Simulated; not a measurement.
**Charge trapping in a frame of liquid 1,4-dioxane from 340 K (182 atoms)**

Aim: add and remove one electron in a frame of liquid 1,4-dioxane from 340 K (182 atoms), with atoms held and relaxed, and read trapping energy and localisation.

Method: Kohn-Sham DFT, PBE+D3(BJ), PAW (set soft_2), plane waves.

## 1. The structure

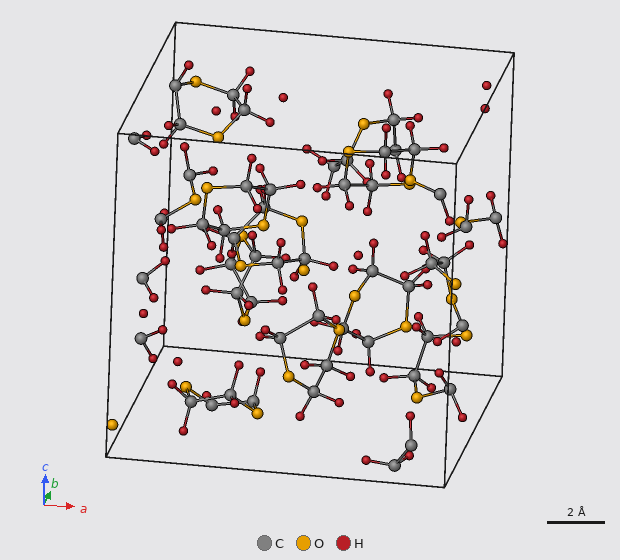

Start, viewed slightly off an axis; carbon grey, oxygen orange, hydrogen red. Bonds to atoms that aren't drawn are left out. Some periodic images of atoms are drawn too.

The cell holds 182 atoms: 52 C, 26 O and 104 H. Its edges and angles: a = 12.268 Å, b = 12.268 Å, c = 12.268 Å, α = 90.0°, β = 90.0°, γ = 90.0°. 13 1,4-dioxane placed at random, at 1.03 g/cm³; overlaps pushed apart, then 10 ps at 490 K with MMFF94 bonds, angles, torsions, charges and radii (Halgren, J. Comput. Chem. 17, 490 (1996)) in harmonic and 12-6 forms. Snapshot after 20 ps at 340 K and fixed volume.

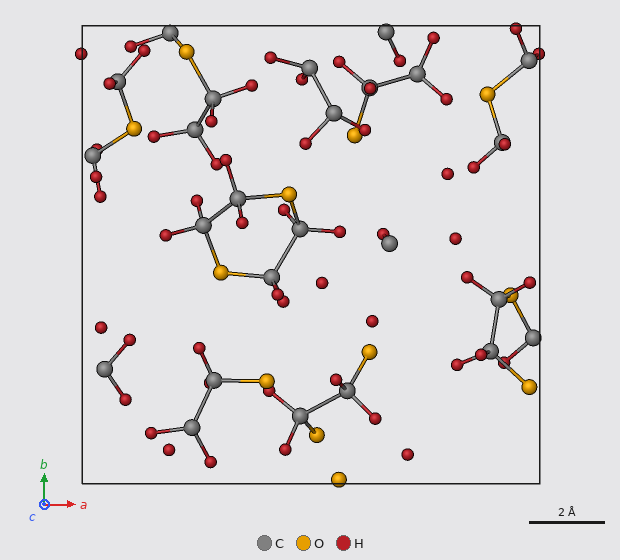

A slice 6 Å thick through the middle of the cell. Bonds to atoms that aren't drawn are left out.

What the set-up can't give: The network of contacts between molecules at the start is that of the classical potential that made the cell, and needn't be the one that DFT or experiment would give. Sampling is at Γ alone, for a cell whose shortest periodic width is 12 Å. The liquid is relaxed first, so the results are those of a frozen frame at zero temperature.

## 2. Single point at the start

The forces at the start show how far the geometry lies from a minimum of this functional.

Input file input.yaml:

```yaml
crystal:
  lattice:
    - [12.26837, 0.0, 0.0]
    - [0.0, 12.26837, 0.0]
    - [0.0, 0.0, 12.26837]
  atoms:
    - { symbol: C, position: [0.8922, 0.28894, 0.58294] }
    - { symbol: C, position: [0.9107, 0.40224, 0.54852] }
    - { symbol: O, position: [0.93618, 0.41137, 0.43521] }
    - { symbol: C, position: [0.98544, 0.31824, 0.38994] }
    - { symbol: C, position: [0.04903, 0.24988, 0.47149] }
    - { symbol: O, position: [0.97699, 0.21079, 0.55409] }
    - { symbol: H, position: [0.81917, 0.2593, 0.54802] }
    - { symbol: H, position: [0.87139, 0.28127, 0.66951] }
    - { symbol: H, position: [0.97807, 0.43898, 0.59675] }
    - { symbol: H, position: [0.84108, 0.45061, 0.56364] }
    - { symbol: H, position: [0.04128, 0.34079, 0.33069] }
    - { symbol: H, position: [0.92181, 0.26408, 0.35317] }
    - { symbol: H, position: [0.09459, 0.18316, 0.43822] }
    - { symbol: H, position: [0.10382, 0.31379, 0.50846] }
    - { symbol: C, position: [0.32039, 0.25068, 0.13616] }
    - { symbol: C, position: [0.20421, 0.25639, 0.10304] }
    - { symbol: O, position: [0.16976, 0.37018, 0.10624] }
    - { symbol: C, position: [0.23851, 0.43091, 0.03571] }
    - { symbol: C, position: [0.36237, 0.41595, 0.06355] }
    - { symbol: O, position: [0.39336, 0.30652, 0.06707] }
    - { symbol: H, position: [0.34639, 0.16824, 0.14167] }
    - { symbol: H, position: [0.33799, 0.27691, 0.22116] }
    - { symbol: H, position: [0.15316, 0.21599, 0.16588] }
    - { symbol: H, position: [0.18947, 0.22831, 0.02044] }
    - { symbol: H, position: [0.20917, 0.51134, 0.03404] }
    - { symbol: H, position: [0.2252, 0.39129, 0.95636] }
    - { symbol: H, position: [0.41192, 0.45056, 0.9949] }
    - { symbol: H, position: [0.37422, 0.45294, 0.1431] }
    - { symbol: C, position: [0.6244, 0.8604, 0.11991] }
    - { symbol: C, position: [0.56162, 0.77318, 0.18461] }
    - { symbol: O, position: [0.5953, 0.76059, 0.29307] }
    - { symbol: C, position: [0.62816, 0.86454, 0.3375] }
    [... 144 atom lines left out ...]
    - { symbol: H, position: [0.34974, 0.56962, 0.66487] }
    - { symbol: H, position: [0.31394, 0.70675, 0.61364] }
    - { symbol: H, position: [0.56298, 0.54987, 0.45424] }
    - { symbol: H, position: [0.44093, 0.59793, 0.39362] }
    - { symbol: H, position: [0.43924, 0.39774, 0.42106] }
    - { symbol: H, position: [0.42705, 0.41305, 0.56099] }
kpoints:
  mp_grid: { grid: [1, 1, 1] }
hamiltonian:
  xc: pbe
  dispersion: d3bj
scf:
  occupations: { method: fermi_dirac, width: 0.05 }
output:
  forces: true
```

Command:

```bash
$ dft run input.yaml --threads 4 --pin off --max-ram 8192MiB --backend cpu --events-out ev --progress --plain --runs-dir out
```

Numbers of over 12 decimals in the logs are rounded to 6 here.

The program printed:

```text
[...]
Pseudopotentials: kind: paw
Pseudopotential: C, paw, valence charge 4, recommended cutoff 420 eV (normal), C.paw
Pseudopotential: O, paw, valence charge 6, recommended cutoff 420 eV (normal), O.paw
Pseudopotential: H, paw, valence charge 1, recommended cutoff 420 eV (normal), H.paw
[...]
Crystal: 182 atoms, lattice volume = 1846.548 Å³
Basis set: ecut = 420 eV, 36137 PW (Γ), exchange–correlation on 180×180×180 points (8 copies of the dense FFT grid, shifted against one another)
Bands: 416, of which v1, the nominal top of the filled ones, is band 234 counted from 1 (233 counted from 0)
Symmetry: 1 space group operations
Space group: P1 (ITA 1), of the structure as read, at distance tolerance 1.2e-4 Å
k-points: 1
[...]
Initial density: superposition of atomic densities (neutral atoms: chi_scale 0, normalization atom), corrected by the library's trained network
Initial wavefunctions: pseudopotential atomic-orbital guess
[...]
SCF iter   1: F=—  HF=-29444.065282 eV  |F-HF|=—  |Δ(HF+E_count)|=         —  Δρ=7.84e-3  dr2=1.33e0  ethr=1.77e-3  ⟨swp⟩=6.0  Hψ=1903  notcnv=0  defer=31
preconditioner: auto → Resta (q_TF=auto, 2.170 Å⁻¹)  ε∞=2.3  [insulator: Δε(μ)=4.424 eV  Ē_g=16.391 eV  σ=0.050 eV  W_gap=1.00  n_scr=304 (ndim 8)  ℏωp=18.7 eV  f_vac=0.262  D(μ)=0.00/eV (n_scr^D=0)  ε∞_Penn≈2.3]
SCF iter   2: F=—  HF=-29443.813340 eV  |F-HF|=—  |Δ(HF+E_count)|=   2.52e-1  Δρ=4.15e-3  dr2=2.31e-1  ethr=2.84e-4  ⟨swp⟩=2.0  Hψ=613  notcnv=0  defer=178
SCF iter   3: F=—  HF=-29443.817374 eV  |F-HF|=—  |Δ(HF+E_count)|=   4.03e-3  Δρ=1.69e-3  dr2=6.69e-2  ethr=4.93e-5  ⟨swp⟩=2.0  Hψ=422  notcnv=0  defer=33
automatic band count: iteration 3 solves 271 bands in place of 416: the levels show a gap, and the empty bands left out lie too high to hold charge; the band table lists the bands solved (type scf.n_extra_bands for more)
SCF iter   4: F=—  HF=-29443.832489 eV  |F-HF|=—  |Δ(HF+E_count)|=   1.51e-2  Δρ=4.10e-4  dr2=5.47e-3  ethr=1.43e-5  ⟨swp⟩=2.0  Hψ=382  notcnv=0  defer=33
SCF iter   5: F=—  HF=-29443.834163 eV  |F-HF|=—  |Δ(HF+E_count)|=   1.67e-3  Δρ=1.88e-4  dr2=6.53e-4  ethr=1.17e-6  ⟨swp⟩=2.0  Hψ=457  notcnv=0  defer=33
[...]
SCF iter   9: F=—  HF=-29443.837222 eV  |F-HF|=—  |Δ(HF+E_count)|=   4.16e-7  Δρ=3.59e-6  dr2=2.16e-7  ethr=2.59e-10  ⟨swp⟩=3.0  Hψ=472  notcnv=0  defer=33
SCF iter  10: F=-29443.837222 eV  HF=-29443.837222 eV  |F-HF|=1.75e-8  |Δ(HF+E_count)|=   6.28e-8  Δρ=1.21e-6  dr2=2.72e-8  ethr=2.14e-11  ⟨swp⟩=5.0  Hψ=921  notcnv=0
SCF 1 converged in 10 iterations: F = -29443.837222 eV  dr2 = 2.72e-8
[...]
SCF converged after 10 iterations
Free energy (F): -29443.837222 eV
Harris-Foulkes:  -29443.837222 eV  (|F-HF|=1.75e-8)
Internal energy: -29443.837222 eV  (E = F + TS)
E sigma→0 (E₀):  -29443.837222 eV
Fermi energy:    1.748840 eV
--- Per-component energies (eV) ---
[...]
Σ components = -29443.837222   (vs F -29443.837222, Δ=0.00e0)
--- Forces (eV/Å), atoms counted from 1 ---
  atom   1  C      0.13785527    -1.35577021     0.50903611
  atom   2  C      1.94975907     0.33566559    -0.08087306
  atom   3  O      0.01307393     0.37886366    -0.06941416
  atom   4  C     -1.37244620    -2.19408606     0.74187375
[...]
atom 182  H      0.47398665    -0.60171635     1.60760205
  max |Σ_I F_I| component: 2.25e-4 eV/Å
```

Wall time 17 s (4 threads of Arm Neoverse V1, shared host); peak memory 2.4 GiB; 65 s of CPU time.

Reading the cycles: dr2 is the Hartree energy of the density residual (eV), the measure of convergence; HF is the Harris–Foulkes estimate of the energy, which meets the free energy F at convergence.

The r.m.s. force at the start is 0.92 eV/Å.

## 3. Relaxation

With the cell held, the atoms are moved downhill towards a nearby minimum.

Input file input.yaml:

```yaml
crystal:
  lattice:
    - [12.26837, 0.0, 0.0]
    - [0.0, 12.26837, 0.0]
    - [0.0, 0.0, 12.26837]
  atoms:
    [... the 182 atom lines of step 2 ...]
kpoints:
  mp_grid: { grid: [1, 1, 1] }
hamiltonian:
  xc: pbe
  dispersion: d3bj
scf:
  occupations: { method: fermi_dirac, width: 0.05 }
output:
  forces: true
relax:
  f_tol: 0.06
  max_steps: 150
```

The program printed:

```text
[...]
Crystal: 182 atoms, lattice volume = 1846.548 Å³
Basis set: ecut = 420 eV, 36137 PW (Γ), exchange–correlation on 180×180×180 points (8 copies of the dense FFT grid, shifted against one another)
Bands: 416, of which v1, the nominal top of the filled ones, is band 234 counted from 1 (233 counted from 0)
Symmetry: 1 space group operations
[...]
k-points: 1
[...]
SCF iter   1: F=—  HF=-29444.065281 eV  |F-HF|=—  |Δ(HF+E_count)|=         —  Δρ=7.84e-3  dr2=1.33e0  ethr=1.77e-3  ⟨swp⟩=6.0  Hψ=1903  notcnv=0  defer=31
[...]
SCF iter   7: F=-29443.837219 eV  HF=-29443.837224 eV  |F-HF|=4.47e-6  |Δ(HF+E_count)|=   8.68e-5  Δρ=2.17e-5  dr2=8.48e-6  ethr=1.92e-8  ⟨swp⟩=3.0  Hψ=1126  notcnv=0
SCF 1 converged in 7 iterations: F = -29443.837219 eV  dr2 = 8.48e-6
[...]
relax step   1: F+E_penalty+E_count = -29443.83721950 eV  Δ(F+E_penalty+E_count) = +0.000e0 eV  max|allowed force component| = 3.388e0 eV/Å  Δτ_max = 0.0000 Å  (7 SCF iters, dr2 threshold 9.00e-5 eV, accepted)
[...]
relax step   2: F+E_penalty+E_count = -29449.72637383 eV  Δ(F+E_penalty+E_count) = -5.889e0 eV  max|allowed force component| = 1.212e0 eV/Å  Δτ_max = 0.1906 Å  (6 SCF iters, dr2 threshold 1.00e-4 eV, accepted)
[...]
relax step   3: F+E_penalty+E_count = -29450.76633521 eV  Δ(F+E_penalty+E_count) = -1.040e0 eV  max|allowed force component| = 5.069e-1 eV/Å  Δτ_max = 0.1908 Å  (6 SCF iters, dr2 threshold 9.18e-5 eV, accepted)
relax step   4: F+E_penalty+E_count = -29451.00884390 eV  Δ(F+E_penalty+E_count) = -2.425e-1 eV  max|allowed force component| = 2.300e-1 eV/Å  Δτ_max = 0.2000 Å  (6 SCF iters, dr2 threshold 3.29e-5 eV, accepted)
relax step   5: F+E_penalty+E_count = -29451.13916749 eV  Δ(F+E_penalty+E_count) = -1.303e-1 eV  max|allowed force component| = 1.640e-1 eV/Å  Δτ_max = 0.1949 Å  (7 SCF iters, dr2 threshold 9.25e-6 eV, accepted)
relax step   6: F+E_penalty+E_count = -29451.22002446 eV  Δ(F+E_penalty+E_count) = -8.086e-2 eV  max|allowed force component| = 1.991e-1 eV/Å  Δτ_max = 0.1950 Å  (8 SCF iters, dr2 threshold 5.54e-6 eV, accepted)
relax step   7: F+E_penalty+E_count = -29451.29573646 eV  Δ(F+E_penalty+E_count) = -7.571e-2 eV  max|allowed force component| = 2.129e-1 eV/Å  Δτ_max = 0.1955 Å  (7 SCF iters, dr2 threshold 2.02e-5 eV, accepted)
relax step   8: F+E_penalty+E_count = -29451.36818753 eV  Δ(F+E_penalty+E_count) = -7.245e-2 eV  max|allowed force component| = 2.215e-1 eV/Å  Δτ_max = 0.1947 Å  (6 SCF iters, dr2 threshold 4.53e-5 eV, accepted)
relax step   9: F+E_penalty+E_count = -29451.42717559 eV  Δ(F+E_penalty+E_count) = -5.899e-2 eV  max|allowed force component| = 2.689e-1 eV/Å  Δτ_max = 0.1934 Å  (6 SCF iters, dr2 threshold 4.91e-5 eV, accepted)
relax step  10: F+E_penalty+E_count = -29451.46538700 eV  Δ(F+E_penalty+E_count) = -3.821e-2 eV  max|allowed force component| = 3.213e-1 eV/Å  Δτ_max = 0.1702 Å  (6 SCF iters, dr2 threshold 7.23e-5 eV, accepted)
relax step  11: F+E_penalty+E_count = -29451.50179421 eV  Δ(F+E_penalty+E_count) = -3.641e-2 eV  max|allowed force component| = 2.604e-1 eV/Å  Δτ_max = 0.1064 Å  (6 SCF iters, dr2 threshold 1.00e-4 eV, accepted)
relax step  12: F+E_penalty+E_count = -29451.54439219 eV  Δ(F+E_penalty+E_count) = -4.260e-2 eV  max|allowed force component| = 2.071e-1 eV/Å  Δτ_max = 0.1950 Å  (6 SCF iters, dr2 threshold 4.45e-5 eV, accepted)
relax step  13: F+E_penalty+E_count = -29451.56330841 eV  Δ(F+E_penalty+E_count) = -1.892e-2 eV  max|allowed force component| = 1.918e-1 eV/Å  Δτ_max = 0.0912 Å  (6 SCF iters, dr2 threshold 2.71e-5 eV, accepted)
relax step  14: F+E_penalty+E_count = -29451.58879261 eV  Δ(F+E_penalty+E_count) = -2.548e-2 eV  max|allowed force component| = 1.337e-1 eV/Å  Δτ_max = 0.1636 Å  (6 SCF iters, dr2 threshold 2.33e-5 eV, accepted)
relax step  15: F+E_penalty+E_count = -29451.60136681 eV  Δ(F+E_penalty+E_count) = -1.257e-2 eV  max|allowed force component| = 2.162e-1 eV/Å  Δτ_max = 0.1456 Å  (7 SCF iters, dr2 threshold 8.69e-6 eV, accepted)
relax step  16: F+E_penalty+E_count = -29451.61148994 eV  Δ(F+E_penalty+E_count) = -1.012e-2 eV  max|allowed force component| = 2.299e-1 eV/Å  Δτ_max = 0.0926 Å  (6 SCF iters, dr2 threshold 2.27e-5 eV, accepted)
relax step  17: F+E_penalty+E_count = -29451.62491668 eV  Δ(F+E_penalty+E_count) = -1.343e-2 eV  max|allowed force component| = 2.513e-1 eV/Å  Δτ_max = 0.1431 Å  (6 SCF iters, dr2 threshold 5.28e-5 eV, accepted)
relax step  18: F+E_penalty+E_count = -29451.63397231 eV  Δ(F+E_penalty+E_count) = -9.056e-3 eV  max|allowed force component| = 2.224e-1 eV/Å  Δτ_max = 0.0894 Å  (6 SCF iters, dr2 threshold 6.31e-5 eV, accepted)
relax step  19: F+E_penalty+E_count = -29451.64526180 eV  Δ(F+E_penalty+E_count) = -1.129e-2 eV  max|allowed force component| = 1.651e-1 eV/Å  Δτ_max = 0.1721 Å  (6 SCF iters, dr2 threshold 3.88e-5 eV, accepted)
relax step  20: F+E_penalty+E_count = -29451.65185097 eV  Δ(F+E_penalty+E_count) = -6.589e-3 eV  max|allowed force component| = 1.266e-1 eV/Å  Δτ_max = 0.1079 Å  (6 SCF iters, dr2 threshold 1.50e-5 eV, accepted)
relax step  21: F+E_penalty+E_count = -29451.65983775 eV  Δ(F+E_penalty+E_count) = -7.987e-3 eV  max|allowed force component| = 1.508e-1 eV/Å  Δτ_max = 0.1226 Å  (6 SCF iters, dr2 threshold 8.83e-6 eV, accepted)
relax step  22: F+E_penalty+E_count = -29451.66741775 eV  Δ(F+E_penalty+E_count) = -7.580e-3 eV  max|allowed force component| = 1.484e-1 eV/Å  Δτ_max = 0.1338 Å  (6 SCF iters, dr2 threshold 1.34e-5 eV, accepted)
relax step  23: F+E_penalty+E_count = -29451.67419620 eV  Δ(F+E_penalty+E_count) = -6.778e-3 eV  max|allowed force component| = 1.554e-1 eV/Å  Δτ_max = 0.1080 Å  (6 SCF iters, dr2 threshold 2.13e-5 eV, accepted)
relax step  24: F+E_penalty+E_count = -29451.68093678 eV  Δ(F+E_penalty+E_count) = -6.741e-3 eV  max|allowed force component| = 1.275e-1 eV/Å  Δτ_max = 0.1114 Å  (6 SCF iters, dr2 threshold 2.34e-5 eV, accepted)
[...]
relax step  34: F+E_penalty+E_count = -29451.71552991 eV  Δ(F+E_penalty+E_count) = -3.667e-7 eV  max|allowed force component| = 5.228e-2 eV/Å  Δτ_max = 0.0000 Å  (4 SCF iters, accepted)
relax step  35: F+E_penalty+E_count = -29451.71774717 eV  Δ(F+E_penalty+E_count) = -2.217e-3 eV  max|allowed force component| = 4.903e-2 eV/Å  Δτ_max = 0.1157 Å  (9 SCF iters, accepted)
relax step  36: F+E_penalty+E_count = -29451.71892609 eV  Δ(F+E_penalty+E_count) = -1.179e-3 eV  max|allowed force component| = 5.344e-2 eV/Å  Δτ_max = 0.0901 Å  (9 SCF iters, accepted)
relax step  37: F+E_penalty+E_count = -29451.72016844 eV  Δ(F+E_penalty+E_count) = -1.242e-3 eV  max|allowed force component| = 6.436e-2 eV/Å  Δτ_max = 0.0819 Å  (9 SCF iters, accepted)
relax step  38: F+E_penalty+E_count = -29451.72168897 eV  Δ(F+E_penalty+E_count) = -1.521e-3 eV  max|allowed force component| = 8.827e-2 eV/Å  Δτ_max = 0.1009 Å  (7 SCF iters, dr2 threshold 4.14e-6 eV, accepted)
relax step  39: F+E_penalty+E_count = -29451.72306029 eV  Δ(F+E_penalty+E_count) = -1.371e-3 eV  max|allowed force component| = 1.021e-1 eV/Å  Δτ_max = 0.0779 Å  (6 SCF iters, dr2 threshold 7.79e-6 eV, accepted)
relax step  40: F+E_penalty+E_count = -29451.72472754 eV  Δ(F+E_penalty+E_count) = -1.667e-3 eV  max|allowed force component| = 1.255e-1 eV/Å  Δτ_max = 0.1043 Å  (6 SCF iters, dr2 threshold 1.04e-5 eV, accepted)
relax step  41: F+E_penalty+E_count = -29451.72603190 eV  Δ(F+E_penalty+E_count) = -1.304e-3 eV  max|allowed force component| = 1.244e-1 eV/Å  Δτ_max = 0.0632 Å  (6 SCF iters, dr2 threshold 1.58e-5 eV, accepted)
relax step  42: F+E_penalty+E_count = -29451.72793880 eV  Δ(F+E_penalty+E_count) = -1.907e-3 eV  max|allowed force component| = 1.109e-1 eV/Å  Δτ_max = 0.0938 Å  (6 SCF iters, dr2 threshold 1.52e-5 eV, accepted)
relax step  43: F+E_penalty+E_count = -29451.72929256 eV  Δ(F+E_penalty+E_count) = -1.354e-3 eV  max|allowed force component| = 1.076e-1 eV/Å  Δτ_max = 0.0786 Å  (6 SCF iters, dr2 threshold 9.78e-6 eV, accepted)
relax step  44: F+E_penalty+E_count = -29451.73044703 eV  Δ(F+E_penalty+E_count) = -1.154e-3 eV  max|allowed force component| = 9.990e-2 eV/Å  Δτ_max = 0.0559 Å  (6 SCF iters, dr2 threshold 9.20e-6 eV, accepted)
relax step  45: F+E_penalty+E_count = -29451.73167585 eV  Δ(F+E_penalty+E_count) = -1.229e-3 eV  max|allowed force component| = 7.030e-2 eV/Å  Δτ_max = 0.0522 Å  (6 SCF iters, dr2 threshold 8.60e-6 eV, accepted)
[...]
relax step  46: F+E_penalty+E_count = -29451.73241238 eV  Δ(F+E_penalty+E_count) = -7.365e-4 eV  max|allowed force component| = 2.632e-2 eV/Å  Δτ_max = 0.0469 Å  (8 SCF iters, accepted)
SCF converged after 8 iterations
Free energy (F): -29451.732412 eV
[...]
Internal energy: -29451.732412 eV  (E = F + TS)
E sigma→0 (E₀):  -29451.732412 eV
Fermi energy:    1.709040 eV
[...]
--- Forces (eV/Å), atoms counted from 1 ---
  atom   1  C      0.00184161    -0.00600170    -0.00115756
  atom   2  C      0.00398928     0.00136859    -0.00262304
  atom   3  O     -0.00298300    -0.00133475     0.00198680
  atom   4  C      0.00133662     0.00158233    -0.00148671
  atom   5  C     -0.00521479    -0.00439025     0.00674669
  atom   6  O      0.00488514     0.00811287    -0.00509363
  atom   7  H      0.00048472     0.00075415     0.00040906
  atom   8  H      0.00001811     0.00117624     0.00003211
  atom   9  H     -0.00059980     0.00021530    -0.00083863
  atom  10  H     -0.00062570     0.00002601     0.00010655
  atom  11  H     -0.00063631    -0.00128957     0.00149660
  atom  12  H      0.00143154     0.00016329     0.00126936
  atom  13  H      0.00047644     0.00056038    -0.00034150
  atom  14  H     -0.00161787    -0.00037828    -0.00144069
[...]
atom 181  H     -0.00036052     0.00051368    -0.00033712
  atom 182  H      0.00005333    -0.00006791    -0.00026209
  max |Σ_I F_I| component: 3.83e-4 eV/Å
--- Relaxed structure (46 steps of the walk, 46 accepted, 0 SCFs on fresh bases) ---
  F+E_penalty+E_count = -29451.73241238 eV   max|allowed force component| = 2.632e-2 eV/Å
  atoms:
    - { symbol: C, position: [0.874413, 0.240899, 0.587082] }
    - { symbol: C, position: [0.942881, 0.341891, 0.606239] }
    - { symbol: O, position: [0.996546, 0.377893, 0.508176] }
    - { symbol: C, position: [1.012279, 0.290894, 0.431322] }
[...]
- { symbol: H, position: [0.481291, 0.459857, 0.571640] }
```

Wall time 10 min (4 threads); peak memory 2.5 GiB; 40 min of CPU time.

The relaxation converged after 46 steps, 7.90 eV below its start, with a largest force component of 0.026 eV/Å.

(Continued in part 2 of 4.)

[Logs are printed without paths, hosts, clocks, repeated set-up lines and the standing remarks that a program may print on its own settings, such as how far it seeks lower states.]

[Hosts, paths, dates, database ids (printed as entryN), source tags and the programs' standing remarks are cut or masked in the printed files.]

[The MMFF94 radii named for the starting cell were scaled by 0.96; in molecules described by MMFF94, hydrogen bound to N, O or S took a small fixed 12-6 site in their place.]
